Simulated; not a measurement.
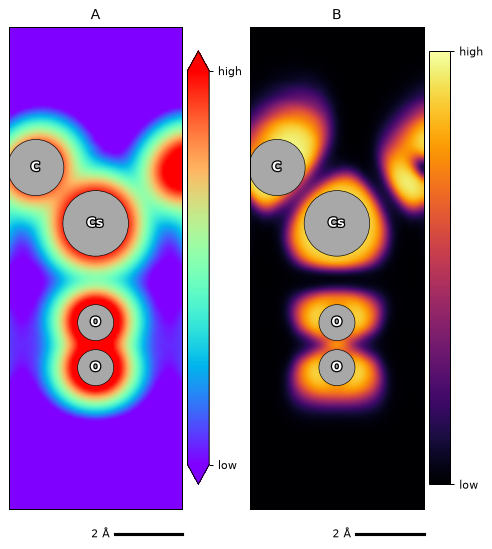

Cs2CO4 (slab): 2 fields on the (010) plane of the calculation cell, a cut from vacuum to vacuum, with unlabelled colour scales. Grey discs cover the atomic cores.

Not relaxed (largest force 1.0 eV/Å).

Level of theory: DFT PBE, scalar-relativistic, plane waves, PAW.

Q: Match the panels to the quantities (electron localisation function and valence pseudo-density).

A: Panel A: valence pseudo-density. Panel B: electron localisation function. From the grid: O–O (1.34 Å): the density is about 2.6 e/Å³ at the midpoint; the ELF peaks at about 0.75 between the atoms. Cs–C (2.44 Å): ρ is about 0.48 e/Å³ halfway, with its minimum of 0.4 e/Å³ about 1.4 Å from Cs; the ELF peaks at about 0.60 in the valence shell of C, 0.6 Å from its nucleus, and drops to about 0.35 between the two atoms.

The PBE relaxation behind this (7 atoms in its input) took 2.4 min of wall time on one thread of Intel Xeon Platinum 8259CL (Skylake/Cascade Lake), with a peak memory of 0.63 GiB. The host was shared with other jobs. The program was a development build.
